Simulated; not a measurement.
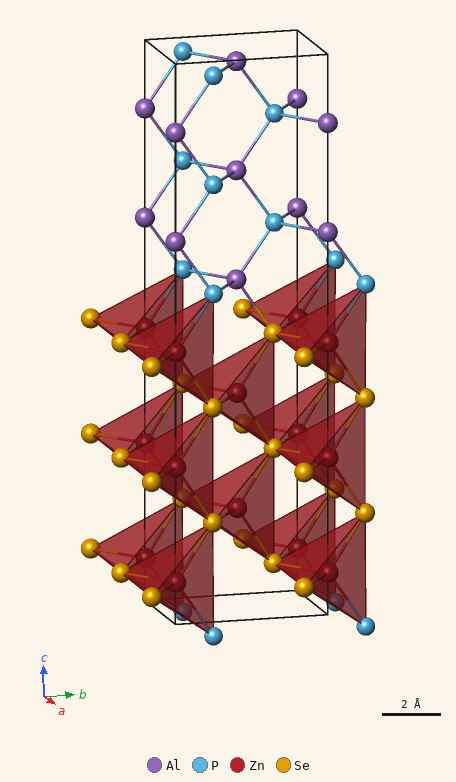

The structure as given in the input (polyhedral view of the reduced cell, seen slightly off an axis; polyhedra are completed across the faces of the cell). An atom can appear more than once, as a periodic image.

**Run report: AlZnPSe, geometry relaxation (part 1 of 3)**

AlZnPSe (interface cell, 20 atoms in the cell), computed with DFT PBEsol, scalar-relativistic, plane waves, PAW, no spin polarisation.

The structure derives from an entry of the Crystallography Open Database. It belongs to a series of runs on one base structure; here: coherent stack.

**Input**
```yaml
crystal:
  lattice:
    - [3.8681183869, 0.0, 0.0]
    - [0.0, 5.4703454836, 0.0]
    - [19.3403241646, -27.3514190834, 19.8710783246]
  atoms:
    - { symbol: Al, position: [0.3741907537, -0.3741904301, 0.0251621976] }
    - { symbol: P, position: [0.8741907537, 0.3758095699, 0.0251621976] }
    - { symbol: Al, position: [0.3875456947, -0.3875441195, 0.122492557] }
    - { symbol: P, position: [0.8875456947, 0.3624558805, 0.122492557] }
    - { symbol: Al, position: [0.4009006358, -0.4008978089, 0.2198229163] }
    - { symbol: P, position: [0.9009006358, 0.3491021911, 0.2198229163] }
    - { symbol: Al, position: [0.4142555769, -0.4142514983, 0.3171532756] }
    - { symbol: P, position: [0.9142555769, 0.3357485017, 0.3171532756] }
    - { symbol: Al, position: [0.427610518, -0.4276051877, 0.4144836349] }
    - { symbol: P, position: [0.927610518, 0.3223948123, 0.4144836349] }
    - { symbol: Zn, position: [0.4276077125, -0.4222855743, 0.5144841521] }
    - { symbol: Se, position: [0.9276133234, 0.3170751989, 0.5144831178] }
    - { symbol: Zn, position: [0.4142527715, -0.4089318849, 0.6171537927] }
    - { symbol: Se, position: [0.9142583823, 0.3304288883, 0.6171527585] }
    - { symbol: Zn, position: [0.4008978304, -0.3955781955, 0.7198234334] }
    - { symbol: Se, position: [0.9009034413, 0.3437825777, 0.7198223991] }
    - { symbol: Zn, position: [0.3875428893, -0.3822245061, 0.8224930741] }
    - { symbol: Se, position: [0.8875485002, 0.3571362671, 0.8224920398] }
    - { symbol: Zn, position: [0.3741879482, -0.3688708167, 0.9251627148] }
    - { symbol: Se, position: [0.8741935591, 0.3704899565, 0.9251616805] }
basis:
  ecutwfc: 420
kpoints:
  mp_grid: { grid: [7, 5, 1] }
hamiltonian:
  xc: pbesol
scf:
  occupations: { method: gaussian, width: 0.02 }
output:
  forces: true
  stress: true
  eigenvalues: true
  populations: true
  write_density: true
  write_potential: true
  elf: true
  volumetric_format: npy
relax:
  adjacent_minimum: "off"
  f_tol: 0.02
  max_steps: 70
  cell: { fix: [a, b, gamma], stress_tol: 0.15 }
```

Run as:
```bash
dft run input.yaml --threads 2 --pin off --max-ram 5120MiB --backend cpu --events-out ev --progress --plain --runs-dir out
```

**Output**
```
Engine: dft, x86_64-unknown-linux-gnu
Pseudopotentials: kind: paw
Pseudopotential: Al, paw, valence charge 3, recommended cutoff 420 eV (normal), Al.paw
Pseudopotential: P, paw, valence charge 5, recommended cutoff 420 eV (normal), P.paw
Pseudopotential: Zn, paw, valence charge 12, recommended cutoff 420 eV (normal), Zn.paw
Pseudopotential: Se, paw, valence charge 16, recommended cutoff 420 eV (normal), Se.paw
Functional definition: PBEsol
  exchange = pbesol_x
  correlation = pbesol_c
Crystal: 20 atoms, lattice volume = 420.471 Å³
Basis set: ecut = 420 eV, 8233 PW (Γ), exchange–correlation on 54×80×540 points (8 copies of the dense FFT grid, shifted against one another)
Bands: 110, of which v1, the nominal top of the filled ones, is band 90 counted from 1 (89 counted from 0)
Symmetry: 1 space group operations
Space group: P1 (ITA 1), of the structure as read, at distance tolerance 7.5e-5 Å
k-points: 18 of 35 (time reversal used)
Non-local potential: Al, projectors of the file, l = 0: 2, l = 1: 2, l = 2: 1
Non-local potential: P, projectors of the file, l = 0: 2, l = 1: 2, l = 2: 2
Non-local potential: Zn, projectors of the file, l = 0: 2, l = 1: 2, l = 2: 3, l = 3: 1
Non-local potential: Se, projectors of the file, l = 0: 2, l = 1: 2, l = 2: 3, l = 3: 1
PAW form: soft (Blöchl's): semilocal exchange-correlation on the pseudo side does not see the compensation charge
PAW frozen core: Al, regenerated for the run's functional, and the local potential with it (the file was generated under x = pbe(κ = 0.804, μ = 0.2195149727645171), c = pbe(β = 0.06672455060314922))
PAW frozen core: P, regenerated for the run's functional, and the local potential with it (the file was generated under x = pbe(κ = 0.804, μ = 0.2195149727645171), c = pbe(β = 0.06672455060314922))
PAW frozen core: Zn, regenerated for the run's functional, and the local potential with it (the file was generated under x = pbe(κ = 0.804, μ = 0.2195149727645171), c = pbe(β = 0.06672455060314922))
PAW frozen core: Se, regenerated for the run's functional, and the local potential with it (the file was generated under x = pbe(κ = 0.804, μ = 0.2195149727645171), c = pbe(β = 0.06672455060314922))
PAW one-centre angular grid: Al, 110 points (default); XC on 64 Gauss nodes
PAW one-centre angular grid: P, 110 points (default); XC on 64 Gauss nodes
PAW one-centre angular grid: Zn, 590 points (default); XC on 64 Gauss nodes
PAW one-centre angular grid: Se, 590 points (default); XC on 64 Gauss nodes
Initial density: superposition of atomic densities (neutral atoms: chi_scale 0, normalization atom), corrected by the library's trained network
Initial wavefunctions: pseudopotential atomic-orbital guess
Functional: x = pbesol(κ = 0.804, μ = 0.12345679012345678), c = pbesol(β = 0.046)
SCF iter   1: F=—  HF=-49860.672333 eV  |F-HF|=—  |Δ(HF+E_count)|=         —  Δρ=3.89e-3  dr2=1.14e-1  ethr=1.77e-3  ⟨swp⟩=8.7  Hψ=9316  notcnv=0  defer=54
preconditioner: auto → Resta (q_TF=auto, 2.369 Å⁻¹)  ε∞=5.5  [insulator: Δε(μ)=1.553 eV  Ē_g=9.719 eV  σ=0.020 eV  W_gap=1.00  n_scr=104 (ndim 8)  ℏωp=20.6 eV  f_vac=0.012  D(μ)=0.00/eV (n_scr^D=0)  ε∞_Penn≈5.5]
SCF iter   2: F=—  HF=-49860.641756 eV  |F-HF|=—  |Δ(HF+E_count)|=   3.06e-2  Δρ=1.57e-3  dr2=2.07e-2  ethr=6.33e-5  ⟨swp⟩=2.4  Hψ=3256  notcnv=0  defer=253
SCF iter   3: F=—  HF=-49860.638691 eV  |F-HF|=—  |Δ(HF+E_count)|=   3.07e-3  Δρ=1.20e-3  dr2=5.00e-3  ethr=1.15e-5  ⟨swp⟩=2.3  Hψ=2936  notcnv=0  defer=253
SCF iter   4: F=—  HF=-49860.637187 eV  |F-HF|=—  |Δ(HF+E_count)|=   1.50e-3  Δρ=3.83e-4  dr2=7.87e-4  ethr=2.78e-6  ⟨swp⟩=2.0  Hψ=2775  notcnv=0  defer=253
SCF iter   5: F=—  HF=-49860.637343 eV  |F-HF|=—  |Δ(HF+E_count)|=   1.56e-4  Δρ=1.19e-4  dr2=8.23e-5  ethr=4.37e-7  ⟨swp⟩=2.0  Hψ=2807  notcnv=0  defer=253
SCF iter   6: F=—  HF=-49860.637473 eV  |F-HF|=—  |Δ(HF+E_count)|=   1.30e-4  Δρ=5.86e-5  dr2=1.28e-5  ethr=4.57e-8  ⟨swp⟩=2.0  Hψ=3403  notcnv=0  defer=253
SCF iter   7: F=—  HF=-49860.637471 eV  |F-HF|=—  |Δ(HF+E_count)|=   2.14e-6  Δρ=2.64e-5  dr2=1.83e-6  ethr=7.09e-9  ⟨swp⟩=2.0  Hψ=3347  notcnv=0  defer=253
SCF iter   8: F=—  HF=-49860.637471 eV  |F-HF|=—  |Δ(HF+E_count)|=   1.86e-7  Δρ=9.42e-6  dr2=2.62e-7  ethr=1.02e-9  ⟨swp⟩=2.0  Hψ=2717  notcnv=0  defer=253
SCF iter   9: F=-49860.637471 eV  HF=-49860.637471 eV  |F-HF|=4.30e-8  |Δ(HF+E_count)|=   1.56e-7  Δρ=3.25e-6  dr2=3.46e-8  ethr=5.56e-11  ⟨swp⟩=18.3  Hψ=18348  notcnv=0
SCF 1 converged in 9 iterations: F = -49860.637471 eV  dr2 = 3.46e-8
  greatest PAW one-centre occupation: 1.000 electrons in one spin orbital (limit 2), on the Se atom at site 11 (counted from 0), in its partial waves of l = 2
relax step   1: F+E_penalty+E_count = -49860.63747129 eV  Δ(F+E_penalty+E_count) = +0.000e0 eV  max|allowed force component| = 6.149e-1 eV/Å  Δτ_max = 0.0000 Å  P = +1.149 GPa  Ω = 420.471 Å³  fix = [a, b, gamma]  reactions: a +2.180, b +1.490 GPa; gamma -0.000 GPa/rad  (9 SCF iters, dr2 threshold 1.00e-7 eV, accepted)
Crystal: 20 atoms, lattice volume = 419.960 Å³
Basis set: ecut = 420 eV, 8217 PW (Γ), exchange–correlation on 54×80×540 points (8 copies of the dense FFT grid, shifted against one another)
Initial density: handed on by an earlier stage of this run
Initial wavefunctions: those handed on with the density
iter 1 solved again at ethr=5.80e-5 eV; its pass at ethr=3.10e-3 eV (dr2=1.04e-1 eV) is discarded
SCF iter   1: F=—  HF=-49860.810467 eV  |F-HF|=—  |Δ(HF+E_count)|=         —  Δρ=6.45e-3  dr2=1.05e-1  ethr=5.80e-5  ⟨swp⟩=5.6  Hψ=8985  notcnv=0
preconditioner: auto → Resta (q_TF=auto, 2.369 Å⁻¹)  ε∞=5.6  [insulator: Δε(μ)=1.654 eV  Ē_g=9.682 eV  σ=0.020 eV  W_gap=1.00  n_scr=104 (ndim 8)  ℏωp=20.7 eV  f_vac=0.008  D(μ)=0.00/eV (n_scr^D=0)  ε∞_Penn≈5.6]
SCF iter   2: F=—  HF=-49860.783261 eV  |F-HF|=—  |Δ(HF+E_count)|=   2.72e-2  Δρ=3.26e-3  dr2=2.67e-2  ethr=5.80e-5  ⟨swp⟩=3.6  Hψ=3240  notcnv=0
SCF iter   3: F=—  HF=-49860.776713 eV  |F-HF|=—  |Δ(HF+E_count)|=   6.55e-3  Δρ=6.25e-4  dr2=1.30e-3  ethr=1.49e-5  ⟨swp⟩=2.9  Hψ=3466  notcnv=0  defer=26
SCF iter   4: F=—  HF=-49860.776827 eV  |F-HF|=—  |Δ(HF+E_count)|=   1.13e-4  Δρ=5.49e-4  dr2=8.05e-4  ethr=7.22e-7  ⟨swp⟩=2.1  Hψ=3286  notcnv=0  defer=26
SCF iter   5: F=—  HF=-49860.776434 eV  |F-HF|=—  |Δ(HF+E_count)|=   3.93e-4  Δρ=1.79e-4  dr2=1.14e-4  ethr=4.47e-7  ⟨swp⟩=2.0  Hψ=2885  notcnv=0  defer=26
SCF iter   6: F=—  HF=-49860.776393 eV  |F-HF|=—  |Δ(HF+E_count)|=   4.15e-5  Δρ=4.65e-5  dr2=9.20e-6  ethr=6.32e-8  ⟨swp⟩=2.0  Hψ=2902  notcnv=0  defer=26
SCF iter   7: F=-49860.776390 eV  HF=-49860.776392 eV  |F-HF|=1.63e-6  |Δ(HF+E_count)|=   1.10e-6  Δρ=1.77e-5  dr2=1.10e-6  ethr=1.11e-9  ⟨swp⟩=16.3  Hψ=21207  notcnv=0
SCF 2 converged in 7 iterations: F = -49860.776390 eV  dr2 = 1.10e-6
  greatest PAW one-centre occupation: 1.000 electrons in one spin orbital (limit 2), on the Se atom at site 17 (counted from 0), in its partial waves of l = 2
relax step   2: F+E_penalty+E_count = -49860.77638988 eV  Δ(F+E_penalty+E_count) = -1.389e-1 eV  max|allowed force component| = 2.586e-1 eV/Å  Δτ_max = 0.0726 Å  P = +1.204 GPa  Ω = 419.960 Å³  energy of the carried Pulay correction = +1.441e-4 eV  fix = [a, b, gamma]  reactions: a +2.187, b +1.530 GPa; gamma -0.000 GPa/rad  (7 SCF iters, dr2 threshold 2.00e-6 eV, accepted)
Crystal: 20 atoms, lattice volume = 419.851 Å³
Basis set: ecut = 420 eV, 8213 PW (Γ), exchange–correlation on 54×80×540 points (8 copies of the dense FFT grid, shifted against one another)
iter 1 solved again at ethr=3.71e-6 eV; its pass at ethr=3.10e-3 eV (dr2=6.68e-3 eV) is discarded
SCF iter   1: F=—  HF=-49860.792998 eV  |F-HF|=—  |Δ(HF+E_count)|=         —  Δρ=1.69e-3  dr2=7.24e-3  ethr=3.71e-6  ⟨swp⟩=5.7  Hψ=8651  notcnv=0
preconditioner: auto → Resta (q_TF=auto, 2.369 Å⁻¹)  ε∞=5.6  [insulator: Δε(μ)=1.602 eV  Ē_g=9.662 eV  σ=0.020 eV  W_gap=1.00  n_scr=104 (ndim 8)  ℏωp=20.7 eV  f_vac=0.007  D(μ)=0.00/eV (n_scr^D=0)  ε∞_Penn≈5.6]
SCF iter   2: F=—  HF=-49860.790714 eV  |F-HF|=—  |Δ(HF+E_count)|=   2.28e-3  Δρ=8.00e-4  dr2=1.41e-3  ethr=3.71e-6  ⟨swp⟩=2.1  Hψ=3049  notcnv=0
SCF iter   3: F=—  HF=-49860.790345 eV  |F-HF|=—  |Δ(HF+E_count)|=   3.68e-4  Δρ=1.41e-4  dr2=7.06e-5  ethr=7.85e-7  ⟨swp⟩=2.0  Hψ=3040  notcnv=0
SCF iter   4: F=—  HF=-49860.790356 eV  |F-HF|=—  |Δ(HF+E_count)|=   1.03e-5  Δρ=1.19e-4  dr2=3.91e-5  ethr=3.92e-8  ⟨swp⟩=2.0  Hψ=3035  notcnv=0
SCF iter   5: F=—  HF=-49860.790337 eV  |F-HF|=—  |Δ(HF+E_count)|=   1.84e-5  Δρ=1.76e-5  dr2=2.09e-6  ethr=2.17e-8  ⟨swp⟩=2.0  Hψ=3047  notcnv=0
SCF iter   6: F=-49860.790337 eV  HF=-49860.790337 eV  |F-HF|=4.73e-10  |Δ(HF+E_count)|=   4.99e-8  Δρ=6.18e-6  dr2=2.49e-7  ethr=1.11e-9  ⟨swp⟩=15.8  Hψ=19607  notcnv=0
SCF 3 converged in 6 iterations: F = -49860.790337 eV  dr2 = 2.49e-7
relax step   3: F+E_penalty+E_count = -49860.79033733 eV  Δ(F+E_penalty+E_count) = -1.395e-2 eV  max|allowed force component| = 4.667e-2 eV/Å  Δτ_max = 0.0370 Å  P = +1.230 GPa  Ω = 419.851 Å³  energy of the carried Pulay correction = +1.750e-4 eV  fix = [a, b, gamma]  reactions: a +2.127, b +1.564 GPa; gamma -0.000 GPa/rad  (6 SCF iters, dr2 threshold 2.00e-6 eV, accepted)
Crystal: 20 atoms, lattice volume = 420.367 Å³
Basis set: ecut = 420 eV, 8221 PW (Γ), exchange–correlation on 54×80×540 points (8 copies of the dense FFT grid, shifted against one another)
iter 1 solved again at ethr=1.76e-6 eV; its pass at ethr=3.10e-3 eV (dr2=3.16e-3 eV) is discarded
SCF iter   1: F=—  HF=-49860.791158 eV  |F-HF|=—  |Δ(HF+E_count)|=         —  Δρ=1.03e-3  dr2=3.38e-3  ethr=1.76e-6  ⟨swp⟩=4.8  Hψ=8601  notcnv=0
preconditioner: auto → Resta (q_TF=auto, 2.369 Å⁻¹)  ε∞=5.6  [insulator: Δε(μ)=1.592 eV  Ē_g=9.652 eV  σ=0.020 eV  W_gap=1.00  n_scr=104 (ndim 8)  ℏωp=20.6 eV  f_vac=0.008  D(μ)=0.00/eV (n_scr^D=0)  ε∞_Penn≈5.6]
SCF iter   2: F=—  HF=-49860.790200 eV  |F-HF|=—  |Δ(HF+E_count)|=   9.58e-4  Δρ=4.83e-4  dr2=5.96e-4  ethr=1.76e-6  ⟨swp⟩=2.6  Hψ=3107  notcnv=0
SCF iter   3: F=—  HF=-49860.790032 eV  |F-HF|=—  |Δ(HF+E_count)|=   1.68e-4  Δρ=8.34e-5  dr2=2.26e-5  ethr=3.31e-7  ⟨swp⟩=2.0  Hψ=3155  notcnv=0
SCF iter   4: F=—  HF=-49860.790100 eV  |F-HF|=—  |Δ(HF+E_count)|=   6.80e-5  Δρ=6.39e-5  dr2=1.18e-5  ethr=1.26e-8  ⟨swp⟩=2.3  Hψ=3420  notcnv=0
SCF iter   5: F=—  HF=-49860.790095 eV  |F-HF|=—  |Δ(HF+E_count)|=   5.27e-6  Δρ=1.49e-5  dr2=9.64e-7  ethr=6.58e-9  ⟨swp⟩=2.0  Hψ=3010  notcnv=0
SCF iter   6: F=-49860.790094 eV  HF=-49860.790094 eV  |F-HF|=4.55e-9  |Δ(HF+E_count)|=   1.94e-7  Δρ=4.18e-6  dr2=1.30e-7  ethr=7.56e-11  ⟨swp⟩=15.6  Hψ=20070  notcnv=0
SCF 4 converged in 6 iterations: F = -49860.790094 eV  dr2 = 1.30e-7
  greatest PAW one-centre occupation: 1.000 electrons in one spin orbital (limit 2), on the Se atom at site 15 (counted from 0), in its partial waves of l = 2
relax step   4: F+E_penalty+E_count = -49860.79009447 eV  Δ(F+E_penalty+E_count) = +2.429e-4 eV  max|allowed force component| = 3.144e-2 eV/Å  Δτ_max = 0.0152 Å  P = +1.139 GPa  Ω = 420.367 Å³  energy of the carried Pulay correction = +2.929e-5 eV  fix = [a, b, gamma]  (6 SCF iters, dr2 threshold 1.36e-7 eV, rejected (line search))
Crystal: 20 atoms, lattice volume = 419.939 Å³
iter 1 solved again at ethr=5.42e-7 eV; its pass at ethr=3.10e-3 eV (dr2=9.76e-4 eV) is discarded
```

The PBEsol cell relaxation behind this (20 atoms in its input) took 7.3 min of wall time on 2 threads of AMD EPYC 7R43 (Zen 3), with a peak memory of 1.4 GiB. The host was shared with other jobs. The program was a development build.
